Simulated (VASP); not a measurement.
# LaAsRuO: accuracy against cost in the SCF threshold and speed settings, part 4 of 4

How sensitive are energy, pressure and forces of LaAsRuO to the SCF threshold and speed settings? The series runs use PBE. The start is a computed cell from the Materials Project.

VASP 6.6.1; PBE, no spin polarisation; plane waves and PAW (La, As, Ru_pv, O).

Still holding for the runs below: This run has no spin polarisation, although Ru can carry a moment. The k-mesh is coarse for a metal.

So far. Step 17 (Speed settings: NSIM = 8): Against the first of the series the energy stays within 0.01 meV an atom and the pressure within 0.01 GPa, after 16 cycles in 36 s.

### Step 18. Speed settings: ALGO = Fast

INCAR reads:

```
SYSTEM = LaAsRuO
PREC = Accurate
ENCUT = 520
EDIFF = 1E-06
NELM = 100
ISMEAR = -1
SIGMA = 0.05
LREAL = .FALSE.
ALGO = Fast
GGA = PE
NBANDS = 44
LASPH = .TRUE.
LORBIT = 11
LWAVE = .FALSE.
LCHARG = .FALSE.
KPAR = 8
ISIF = 2
```

POSCAR reads:

```
LaAsRuO
1.0
    4.1875720000      0.0000000000      0.0000000000
    0.0000000000      4.1875720000      0.0000000000
    0.0000000000      0.0000000000      9.1158540000
La As Ru O
2 2 2 2
Direct
    0.0000000000      0.5000000000      0.7898370000
    0.5000000000      0.0000000000      0.2101630000
    0.0000000000      0.5000000000      0.4451850000
    0.5000000000      0.0000000000      0.5548150000
    0.0000000000      0.0000000000      0.0000000000
    0.5000000000      0.5000000000      0.0000000000
    0.0000000000      0.0000000000      0.5000000000
    0.5000000000      0.5000000000      0.5000000000
```

KPOINTS reads:

```
Automatic mesh
0
Gamma
6 6 3
0 0 0
```

Potentials, in the order of the species: La, As, Ru_pv and O (PBE family, release 64).

Run with:

```
> mpirun -np 8 vasp_std
```

Log:

```text
[... set-up lines as in an earlier step ...]
 entering main loop
       N       E                     dE             d eps       ncg     rms          rms(c)
[... 5 cycles as in an earlier step ...]
RMM:   6    -0.494414983567E+02    0.37832E+01   -0.30427E+01  2710   0.290E+01    0.935E+00
RMM:   7    -0.489085546343E+02    0.53294E+00   -0.12366E+01  2802   0.182E+01    0.431E+00
RMM:   8    -0.488511169626E+02    0.57438E-01   -0.17359E+00  2939   0.611E+00    0.272E+00
RMM:   9    -0.488292761071E+02    0.21841E-01   -0.12214E+00  2795   0.607E+00    0.109E+00
[...]
RMM:  42    -0.488380377862E+02   -0.12191E-05   -0.12420E-05  1705   0.164E-02    0.101E-02
RMM:  43    -0.488380388229E+02   -0.10367E-05   -0.10633E-05  1692   0.165E-02    0.101E-02
RMM:  44    -0.488380395809E+02   -0.75798E-06   -0.78689E-06  1619   0.141E-02
   1 F= -.48838040E+02 E0= -.48814322E+02  d E =-.474357E-01
```

Wall time 91 s (8 MPI ranks of Intel Xeon Platinum 8259CL at 2.50GHz (Skylake/Cascade Lake), shared host); peak memory 3.2 GiB.

From OUTCAR (step 18):

```text
  Total        0.0794137      0.0794137     -0.0980724      0.0000000      0.0000000      0.0000000
  in kB        0.7959467      0.7959467     -0.9829593      0.0000000      0.0000000      0.0000000
  external PRESSURE =       0.2029780 kB  Pullay stress =       0.0000000 kB

 POSITION                                       TOTAL-FORCE (eV/Angst)
 -----------------------------------------------------------------------------------
      0.00000      2.09379      7.20004         0.000000     -0.000000      0.138454
      2.09379      0.00000      1.91582         0.000000     -0.000000     -0.138454
      0.00000      2.09379      4.05824         0.000000      0.000000     -0.238796
      2.09379      0.00000      5.05761         0.000000     -0.000000      0.238796
      0.00000      0.00000      0.00000         0.000000     -0.000000      0.000000
      2.09379      2.09379      0.00000        -0.000000      0.000000      0.000000
      0.00000      0.00000      4.55793         0.000000      0.000000      0.000000
      2.09379      2.09379      4.55793         0.000000     -0.000000      0.000000
 -----------------------------------------------------------------------------------
    total drift:                                0.000000     -0.000000     -0.000000

  FREE ENERGIE OF THE ION-ELECTRON SYSTEM (eV)
  ---------------------------------------------------
  free  energy   TOTEN  =       -48.8380395809 eV

  energy  without entropy=      -48.7906038744  energy(sigma->0) =      -48.81432173

[... 2 parts as in an earlier step ...]

[... 1 further part left out ...]
[key lines of the parts left out:]
E-fermi :   7.3245
```

Against the first of the series the energy stays within 0.01 meV an atom; the pressure moves by -0.03 GPa, after 44 cycles in 91 s.

### Step 19. Speed settings: ISYM = 0

Changes to INCAR since step 18:

```diff
@@ -8,3 +8,3 @@
 LREAL = .FALSE.
-ALGO = Fast
+ALGO = Normal
 GGA = PE
@@ -17 +17,2 @@
 ISIF = 2
+ISYM = 0
```

POSCAR is that of step 18.

KPOINTS is that of step 18.

Run with:

```
> mpirun -np 8 vasp_std
```

Log:

```text
[... set-up lines as in an earlier step ...]
 entering main loop
       N       E                     dE             d eps       ncg     rms          rms(c)
DAV:   1     0.100168218367E+04    0.10017E+04   -0.30631E+04  5136   0.228E+03
DAV:   2     0.153132653061E+03   -0.84855E+03   -0.82370E+03  5808   0.498E+02
DAV:   3    -0.124953200064E+02   -0.16563E+03   -0.16030E+03  7308   0.237E+02
DAV:   4    -0.487332853154E+02   -0.36238E+02   -0.34666E+02  9036   0.759E+01
[...]
DAV:  15    -0.488380422776E+02   -0.24599E-05   -0.10085E-04  8960   0.679E-02    0.123E-02
DAV:  16    -0.488380435219E+02   -0.12443E-05   -0.12775E-05  8528   0.234E-02    0.311E-03
DAV:  17    -0.488380434005E+02    0.12136E-06   -0.10984E-06  3432   0.933E-03
   1 F= -.48838043E+02 E0= -.48814341E+02  d E =-.474058E-01
```

Wall time 69 s (8 MPI ranks); peak memory 4.6 GiB.

From OUTCAR (step 19):

```text
  Total        0.0971273      0.0969139     -0.0700108     -0.0000442      0.0000168      0.0000031
  in kB        0.9734869      0.9713478     -0.7017033     -0.0004427      0.0001680      0.0000307
  external PRESSURE =       0.4143771 kB  Pullay stress =       0.0000000 kB

 POSITION                                       TOTAL-FORCE (eV/Angst)
 -----------------------------------------------------------------------------------
      0.00000      2.09379      7.20004        -0.000008     -0.000024      0.136007
      2.09379      0.00000      1.91582        -0.000022     -0.000005     -0.137143
      0.00000      2.09379      4.05824         0.000003      0.000002     -0.239318
      2.09379      0.00000      5.05761         0.000006      0.000002      0.238774
      0.00000      0.00000      0.00000         0.000006      0.000003      0.001173
      2.09379      2.09379      0.00000         0.000006      0.000005      0.001056
      0.00000      0.00000      4.55793         0.000003      0.000010     -0.000355
      2.09379      2.09379      4.55793         0.000007      0.000009     -0.000193
 -----------------------------------------------------------------------------------
    total drift:                               -0.000034     -0.000039      0.000904

  FREE ENERGIE OF THE ION-ELECTRON SYSTEM (eV)
  ---------------------------------------------------
  free  energy   TOTEN  =       -48.8380434005 eV

  energy  without entropy=      -48.7906376354  energy(sigma->0) =      -48.81434052

[... 1 part as in an earlier step ...]

[... 2 further parts left out ...]
[key lines of the parts left out:]
E-fermi :   7.3241
```

Against the first of the series the energy stays within 0.01 meV an atom; the pressure moves by -0.01 GPa, after 17 cycles in 69 s.

### Step 20. Speed settings: PREC = Normal

Changes to INCAR since step 19:

```diff
@@ -1,3 +1,3 @@
 SYSTEM = LaAsRuO
-PREC = Accurate
+PREC = Normal
 ENCUT = 520
@@ -17,2 +17 @@
 ISIF = 2
-ISYM = 0
```

POSCAR is that of step 19.

KPOINTS is that of step 19.

Run with:

```
> mpirun -np 8 vasp_std
```

Log:

```text
[... set-up lines as in an earlier step ...]
 entering main loop
       N       E                     dE             d eps       ncg     rms          rms(c)
DAV:   1     0.978269510683E+03    0.97827E+03   -0.30933E+04  1904   0.230E+03
DAV:   2     0.151442655100E+03   -0.82683E+03   -0.80190E+03  2076   0.493E+02
DAV:   3    -0.130264622190E+02   -0.16447E+03   -0.15903E+03  2640   0.235E+02
DAV:   4    -0.486727154683E+02   -0.35646E+02   -0.34052E+02  3244   0.739E+01
[...]
DAV:  14    -0.488380538475E+02   -0.13684E-04   -0.82730E-05  3160   0.551E-02    0.125E-02
DAV:  15    -0.488380542232E+02   -0.37576E-06   -0.27250E-05  3344   0.252E-02    0.431E-03
DAV:  16    -0.488380539070E+02    0.31623E-06   -0.24428E-06  1728   0.101E-02
   1 F= -.48838054E+02 E0= -.48814351E+02  d E =-.474056E-01
```

Run time: 24 s. Hardware: 8 MPI ranks; peak memory 2.4 GiB.

Parts of OUTCAR (step 20):

```text
  Total        0.1049984      0.1049984     -0.0676305      0.0000000      0.0000000      0.0000000
  in kB        1.0523769      1.0523769     -0.6778460      0.0000000      0.0000000      0.0000000
  external PRESSURE =       0.4756359 kB  Pullay stress =       0.0000000 kB

 POSITION                                       TOTAL-FORCE (eV/Angst)
 -----------------------------------------------------------------------------------
      0.00000      2.09379      7.20004         0.000000     -0.000000      0.134582
      2.09379      0.00000      1.91582        -0.000000     -0.000000     -0.134582
      0.00000      2.09379      4.05824         0.000000      0.000000     -0.239023
      2.09379      0.00000      5.05761         0.000000     -0.000000      0.239023
      0.00000      0.00000      0.00000         0.000000      0.000000      0.000000
      2.09379      2.09379      0.00000         0.000000     -0.000000      0.000000
      0.00000      0.00000      4.55793         0.000000     -0.000000      0.000000
      2.09379      2.09379      4.55793        -0.000000     -0.000000      0.000000
 -----------------------------------------------------------------------------------
    total drift:                                0.000000     -0.000000     -0.000000

  FREE ENERGIE OF THE ION-ELECTRON SYSTEM (eV)
  ---------------------------------------------------
  free  energy   TOTEN  =       -48.8380539070 eV

  energy  without entropy=      -48.7906482868  energy(sigma->0) =      -48.81435110

[... 2 parts as in an earlier step ...]

[... 1 further part left out ...]
[key lines of the parts left out:]
E-fermi :   7.3241
```

Against the first of the series the energy stays within 0.01 meV an atom and the pressure within 0.01 GPa, after 16 cycles in 24 s.

### Step 21. Speed settings: LPLANE off

Changes to INCAR since step 20:

```diff
@@ -1,3 +1,3 @@
 SYSTEM = LaAsRuO
-PREC = Normal
+PREC = Accurate
 ENCUT = 520
@@ -17 +17,2 @@
 ISIF = 2
+LPLANE = .FALSE.
```

POSCAR is that of step 20.

KPOINTS is that of step 20.

Run with:

```
> mpirun -np 8 vasp_std
```

Log:

```text
[... set-up lines as in an earlier step ...]
 entering main loop
       N       E                     dE             d eps       ncg     rms          rms(c)
[... 16 cycles as in an earlier step ...]
   1 F= -.48838043E+02 E0= -.48814341E+02  d E =-.474044E-01
```

It took 35 s on 8 MPI ranks; peak memory 3 GiB.

OUTCAR, selected parts (step 21):

```text
[... 6 parts as in an earlier step ...]

[... 1 further part left out ...]
[key lines of the parts left out:]
E-fermi :   7.3241
```

Against the first of the series the energy stays within 0.01 meV an atom and the pressure within 0.01 GPa, after 16 cycles in 35 s.

### Step 22. The speed settings series as a table

This step: convergence of PBE results with the speed; plane waves and PAW (VASP 6.6.1).

Derived from the runs above.

Differences are taken from the run with PREC = Normal. Results of the series, by row:

| setting | status | energy less the reference (meV/atom) | pressure (GPa) | largest force difference (meV/Å) | SCF cycles | wall time (s) |
| --- | --- | --- | --- | --- | --- | --- |
| KPAR = 1, NCORE = 1 | converged | 0.001638 | 0.04677 | 1.821 | 16 | 33 |
| KPAR = 1, NCORE = 2 | converged | 0.001238 | 0.04558 | 1.058 | 16 | 29 |
| KPAR = 1, NCORE = 8 | converged | 0.001238 | 0.04558 | 1.058 | 16 | 28 |
| KPAR = 2, NCORE = 1 | converged | 0.001238 | 0.04558 | 1.058 | 16 | 31 |
| KPAR = 2, NCORE = 4 | converged | 0.001238 | 0.04558 | 1.058 | 16 | 27 |
| KPAR = 8, NCORE = 1 | converged | 0.001238 | 0.04558 | 1.058 | 16 | 36 |
| LREAL = Auto | converged | -0.2705 | 0.035 | 12.58 | 16 | 48 |
| NSIM = 1 | converged | 0.0012 | 0.04252 | 3.618 | 17 | 39 |
| NSIM = 8 | converged | 0.001277 | 0.04392 | 1.427 | 16 | 36 |
| ALGO = Fast | converged | 0.003671 | 0.0203 | 3.872 | 44 | 91 |
| ISYM = 0 | converged | 0.001323 | 0.04144 | 2.561 | 17 | 69 |
| PREC = Normal | converged | 0 | 0.04756 | 0 | 16 | 24 |
| LPLANE = .FALSE. | converged | 0.001238 | 0.04558 | 1.058 | 16 | 35 |

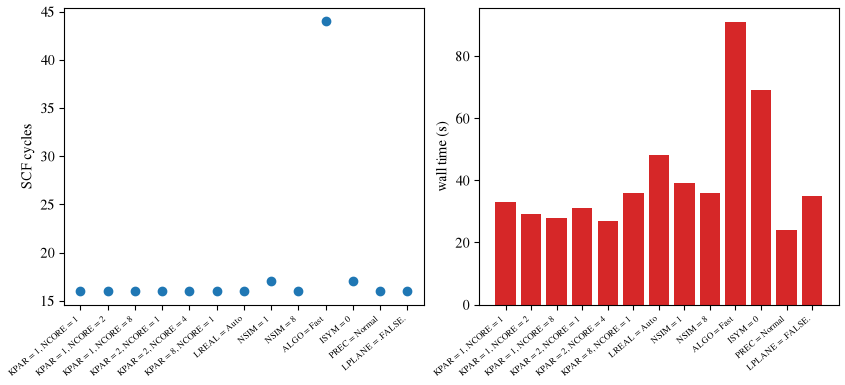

The SCF cycles and the wall time by setting.

### Step 23. Outcome

```
SCF threshold from which the energy stays within 10 meV/atom of the reference : EDIFF = 0.01
SCF threshold from which the energy stays within 1 meV/atom of the reference  : EDIFF = 0.01
SCF threshold from which the pressure stays within 0.2 GPa of the reference   : EDIFF = 0.01
spread of the pressure over the SCF threshold                                 : 0.179 GPa
spread of the energy over the SCF threshold                                   : 0.165 meV/atom
fastest of the speed settings                                                 : PREC = Normal (24 s)
slowest of the speed settings                                                 : ALGO = Fast (91 s)
spread of the pressure over the speed settings                                : 0.0273 GPa
spread of the energy over the speed settings                                  : 0.274 meV/atom
```

What this shows: From EDIFF = 0.01 on, the energy stays within 1 meV an atom of the reference, at 61 % of its time. The pressure holds within 0.2 GPa from EDIFF = 0.01 on. The loosest stop saves 9 of 20 cycles and costs +0.2 meV an atom, -0.12 GPa, 153.8 meV/Å in forces. Among the speed settings, LREAL = Auto moves the energy most against PREC = Normal (-0.3 meV an atom, 12.6 meV/Å in forces), and ALGO = Fast the pressure (-0.03 GPa). No setting beats the 24 s of PREC = Normal by a fifth or more; the slowest converged run is ALGO = Fast, at 91 s. On a shared host such times are rough.

[Lines on the potential files, build, host, timing and source positions are cut from VASP's logs without a mark.]

[Logs are printed without paths, hosts, clocks, repeated set-up lines and the standing remarks that a program may print on its own settings, such as how far it seeks lower states.]

[Hosts, paths, dates, database ids (printed as entryN), source tags and the programs' standing remarks are cut or masked in the printed files.]

[A measured line is paired with the nearest computed mode of its activity, which favours agreement.]

[In band tables of VASP the shares of atoms and orbitals are scaled to a sum of 1 inside the atoms' spheres.]
